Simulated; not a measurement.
Single-point calculation of BAs

The run: single-point calculation of BAs (2 atoms in the cell). Method and program: DFT, r2SCAN, plane waves, PAW, no spin polarisation.

The structure derives from an entry of the Crystallography Open Database. The geometry comes from this level: r2SCAN. It belongs to a series of runs on one base structure; here: drawn settings. Figures and captions count atoms from 1; the log counts them from 0 in places.

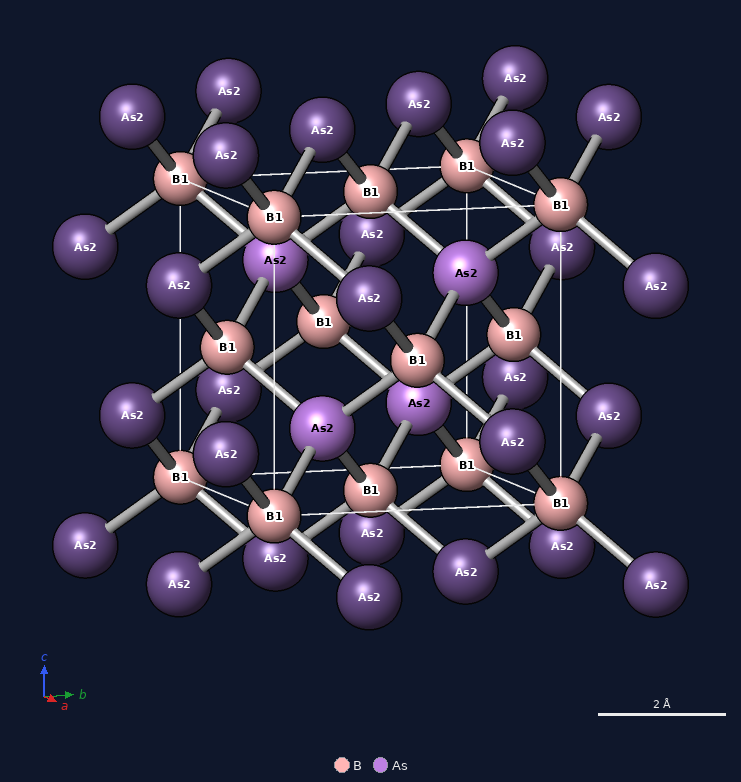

The structure as given in the input (ball-and-stick view of the cell 4 times as large as that of the calculation, set on its symmetry axes, seen slightly off an axis; neighbours outside the cell are drawn fainter; atoms are numbered from 1 in the order of the input). An atom can appear more than once, as a periodic image. Near neighbours in the periodic cell (some may lie outside the picture): B has 4 As at 2.07 Å; As has 4 B at 2.07 Å.

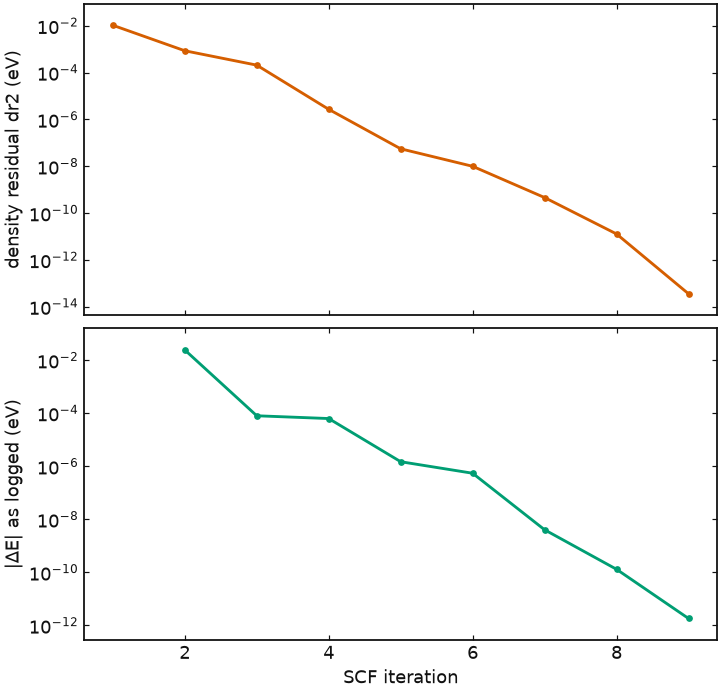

Convergence of the self-consistent field: density residual dr2 and size of the energy change against the SCF iteration. The residual falls at every step.

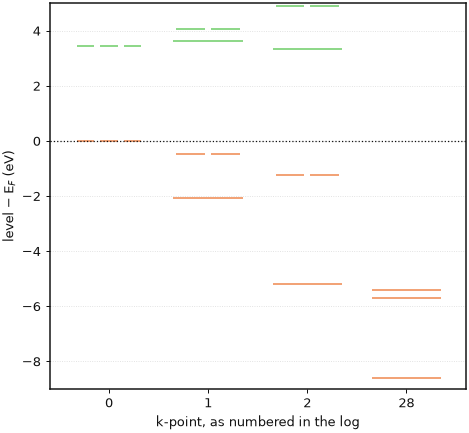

Kohn–Sham levels near the Fermi level (dotted) at the few k-points that the log prints; levels within 0.02 eV of each other stand side by side. Among these points the highest filled and lowest empty levels are 3.33 eV apart; the gap on the full mesh, 1.39 eV, has an edge at a point that isn't printed.

The input and output of the run follow.

The input:
```yaml
crystal:
  lattice:
    - [0.0, 2.3918699019, 2.3918699019]
    - [2.3918699019, 0.0, 2.3918699019]
    - [2.3918699019, 2.3918699019, 0.0]
  atoms:
    - { symbol: B, position: [0.0, 0.0, 0.0] }
    - { symbol: As, position: [0.25, 0.25, 0.25] }
kpoints:
  mp_grid: { grid: [8, 8, 8] }
hamiltonian:
  xc: r2scan
scf:
  occupations: { method: fixed }
output:
  optics:
    e_range: [0, 6]
    de: 0.1
    sigma: 0.25
    scissors: 1.0
    scheme: gaussian
    bands: scf
```

Run as:
```bash
dft run input.yaml --threads 4 --pin off --max-ram 3686MiB --backend cpu --events-out ev --progress --plain --runs-dir out
```

Log:
```
Engine: dft, x86_64-unknown-linux-gnu
Pseudopotentials: kind: paw
Pseudopotential: B, paw, valence charge 3, recommended cutoff 500 eV (meta_gga), B.paw
Pseudopotential: As, paw, valence charge 15, recommended cutoff 500 eV (meta_gga), As.paw
Functional definition: r2SCAN
  parameter k0 = 0.174
  parameter k1 = 0.065
  parameter a1 = 4.9479
  exchange = r2scan_x(k0 = k0, k1 = k1, a1 = a1)
  correlation = r2scan_c
Crystal: 2 atoms, lattice volume = 27.368 Å³
Basis set: ecut = 500 eV, 725 PW (Γ), exchange–correlation on 100×100×100 points (64 copies of the dense FFT grid, shifted against one another)
Bands: 13, of which v1, the nominal top of the filled ones, is band 9 counted from 1 (8 counted from 0)
Symmetry: 24 space group operations
Space group: F-43m (ITA 216), of the structure as read, at distance tolerance 3.0e-5 Å
k-points: 29 of 512 (time reversal used)
Non-local potential: B, projectors of the file, l = 0: 2, l = 1: 2, l = 2: 1
Non-local potential: As, projectors of the file, l = 0: 2, l = 1: 2, l = 2: 3, l = 3: 1
PAW form: soft (Blöchl's): semilocal exchange-correlation on the pseudo side does not see the compensation charge
PAW frozen core: B, regenerated for the run's functional (the file was generated under x = pbe(κ = 0.804, μ = 0.2195149727645171), c = pbe(β = 0.06672455060314922))
PAW frozen core: As, regenerated for the run's functional (the file was generated under x = pbe(κ = 0.804, μ = 0.2195149727645171), c = pbe(β = 0.06672455060314922))
PAW one-centre angular grid: B, 302 points (default); XC on 160 Gauss nodes
PAW one-centre angular grid: As, 590 points (default); XC on 160 Gauss nodes
Initial density: superposition of atomic densities (neutral atoms: chi_scale 0, normalization atom), corrected by the library's trained network
Initial wavefunctions: pseudopotential atomic-orbital guess
Functional: x = r2scan, c = r2scan; τ floored in thin density (d = 2e-4 eV/Å³)
SCF iter   1: F=—  HF=-5021.315271 eV  |F-HF|=—  |Δ(HF+E_count)|=         —  Δρ=5.90e-3  dr2=1.05e-2  dr2_τ=9.43e-2  ethr=1.77e-3  ⟨swp⟩=4.1  Hψ=1863  notcnv=0  defer=38
preconditioner: auto → none  [insulator: Δε(μ)=1.355 eV  Ē_g=13.161 eV  n_scr=8 (ndim 8)  ℏωp=20.1 eV  f_vac=0.001  ε∞_Penn≈3.3]
SCF iter   2: F=—  HF=-5021.339448 eV  |F-HF|=—  |Δ(HF+E_count)|=   2.42e-2  Δρ=2.42e-3  dr2=8.56e-4  dr2_τ=1.15e-4  ethr=5.85e-5  ⟨swp⟩=2.2  Hψ=940  notcnv=0  defer=51
SCF iter   3: F=—  HF=-5021.339528 eV  |F-HF|=—  |Δ(HF+E_count)|=   7.99e-5  Δρ=1.30e-3  dr2=2.08e-4  dr2_τ=3.15e-6  ethr=4.75e-6  ⟨swp⟩=3.0  Hψ=700  notcnv=0  defer=52
SCF iter   4: F=—  HF=-5021.339591 eV  |F-HF|=—  |Δ(HF+E_count)|=   6.28e-5  Δρ=1.44e-4  dr2=2.70e-6  dr2_τ=1.15e-7  ethr=1.16e-6  ⟨swp⟩=1.9  Hψ=416  notcnv=0  defer=48
SCF iter   5: F=—  HF=-5021.339592 eV  |F-HF|=—  |Δ(HF+E_count)|=   1.48e-6  Δρ=2.12e-5  dr2=5.56e-8  dr2_τ=2.27e-9  ethr=1.50e-8  ⟨swp⟩=2.1  Hψ=455  notcnv=0  defer=6
SCF iter   6: F=—  HF=-5021.339592 eV  |F-HF|=—  |Δ(HF+E_count)|=   5.44e-7  Δρ=7.33e-6  dr2=9.94e-9  dr2_τ=3.08e-10  ethr=3.09e-10  ⟨swp⟩=2.0  Hψ=637  notcnv=0
SCF iter   7: F=—  HF=-5021.339592 eV  |F-HF|=—  |Δ(HF+E_count)|=   4.02e-9  Δρ=1.30e-6  dr2=4.59e-10  dr2_τ=1.41e-11  ethr=5.52e-11  ⟨swp⟩=2.0  Hψ=486  notcnv=0
SCF iter   8: F=—  HF=-5021.339592 eV  |F-HF|=—  |Δ(HF+E_count)|=  1.30e-10  Δρ=2.13e-7  dr2=1.28e-11  dr2_τ=6.05e-13  ethr=2.55e-12  ⟨swp⟩=2.0  Hψ=448  notcnv=0
SCF iter   9: F=-5021.339592 eV  HF=-5021.339592 eV  |F-HF|=2.73e-12  |Δ(HF+E_count)|=  1.82e-12  Δρ=1.37e-8  dr2=3.57e-14  dr2_τ=1.04e-15  ethr=1.00e-12  ⟨swp⟩=3.0  Hψ=1094  notcnv=0
SCF 1 converged in 9 iterations: F = -5021.339592 eV  dr2 = 3.57e-14
  greatest PAW one-centre occupation: 0.999 electrons in one spin orbital (limit 2), on the As atom at site 1 (counted from 0), in its partial waves of l = 2
Optics k sum: 0 of 29 k-points
Optics k sum: 2 of 29 k-points
Optics k sum: 3 of 29 k-points
Optics k sum: 5 of 29 k-points
Optics k sum: 6 of 29 k-points
Optics k sum: 8 of 29 k-points
Optics k sum: 9 of 29 k-points
Optics k sum: 11 of 29 k-points
Optics k sum: 12 of 29 k-points
Optics k sum: 14 of 29 k-points
Optics k sum: 15 of 29 k-points
Optics k sum: 16 of 29 k-points
Optics k sum: 18 of 29 k-points
Optics k sum: 19 of 29 k-points
Optics k sum: 21 of 29 k-points
Optics k sum: 22 of 29 k-points
Optics k sum: 24 of 29 k-points
Optics k sum: 25 of 29 k-points
Optics k sum: 27 of 29 k-points
Optics k sum: 28 of 29 k-points
Optics k sum: 29 of 29 k-points
Optics k sum: 0 of 29 k-points
Optics k sum: 2 of 29 k-points
Optics k sum: 3 of 29 k-points
Optics k sum: 5 of 29 k-points
Optics k sum: 6 of 29 k-points
Optics k sum: 8 of 29 k-points
Optics k sum: 9 of 29 k-points
Optics k sum: 11 of 29 k-points
Optics k sum: 12 of 29 k-points
Optics k sum: 14 of 29 k-points
Optics k sum: 15 of 29 k-points
Optics k sum: 16 of 29 k-points
Optics k sum: 18 of 29 k-points
Optics k sum: 19 of 29 k-points
Optics k sum: 21 of 29 k-points
Optics k sum: 22 of 29 k-points
Optics k sum: 24 of 29 k-points
Optics k sum: 25 of 29 k-points
Optics k sum: 27 of 29 k-points
Optics k sum: 28 of 29 k-points
Optics k sum: 29 of 29 k-points
SCF converged after 9 iterations
Free energy (F): -5021.339592 eV
Harris-Foulkes:  -5021.339592 eV  (|F-HF|=2.73e-12)
Internal energy: -5021.339592 eV  (E = F + TS)
E sigma→0 (E₀):  -5021.339592 eV
Fermi energy:    10.970656 eV
--- Per-component energies (eV) ---
  E_band       = -223.652171
  E_kinetic    = 151.426825
  E_local      = -1698.067184  (includes V_loc(G=0)·N_el)
  E_nonlocal   = -657.632004
  E_hartree    = 942.517935
  E_xc         = -105.606370
  E_vxc        = -125.552751  (∫ρ·V_xc dr)
  E_paw        = -1929.159381  (= ΣΔE_a)
  E_vpaw       = 214.889855  (= ΣTr[D̂ρ^β])
  E_aug_tail   = -0.000007  (compensation charges beyond the density's cutoff)
  E_vtau       = 6.247231  (kinetic-family band-sum trace: ∫τ·v_τ [+ j·A + Jᵃ·Aᵃ] dr)
  E_ewald      = -1723.343555
  E_core_change = -1.475850  (= ΣΔE_core)
  E_smearing   = -0.000000  (= −TS)
  E_closure    = 0.000000  (closes the sum)
  Σ components = -5021.339592   (vs F -5021.339592, Δ=0.00e0)
--- Band table (eV; the first three rows and the last of 29) ---
  k-point 0: bands = ["-25.6419", "-25.6419", "-25.6419", "-25.6133", "-25.6133", "-5.1538", "10.9707", "10.9707", "10.9707", "14.4074", "14.4074", "14.4074", "16.0335"]
  k-point 1: bands = ["-25.6413", "-25.6406", "-25.6406", "-25.6132", "-25.6132", "-4.8854", "8.9033", "10.5048", "10.5048", "14.6164", "15.0227", "15.0227", "17.3532"]
  k-point 2: bands = ["-25.6401", "-25.6378", "-25.6378", "-25.6127", "-25.6127", "-4.1039", "5.7894", "9.7511", "9.7511", "14.2995", "15.8783", "15.8783", "19.4747"]
  k-point 28: bands = ["-25.6384", "-25.6336", "-25.6245", "-25.6164", "-25.6098", "-0.5493", "2.3855", "5.2604", "5.5603", "16.6710", "17.4103", "18.1586", "18.3558"]
```

Key numbers:

| quantity | value |
| --- | --- |
| outcome | converged |
| space group (tolerance 0.01 Å) | F-43m (216) |
| electrons treated | 18 |
| free energy | −5021.3396 eV |
| Fermi energy | 10.971 eV |
| gap on the k-point mesh | 1.39 eV |
| hardware | 4 threads of Intel Xeon @ 2.50GHz (Skylake/Cascade Lake), 16 GiB of memory available, shared host |
| wall time | 2.8 s (CPU time 10 s) |
| peak memory | 0.48 GiB |

Remarks:

Settings chosen away from the usual ones: drawn settings.
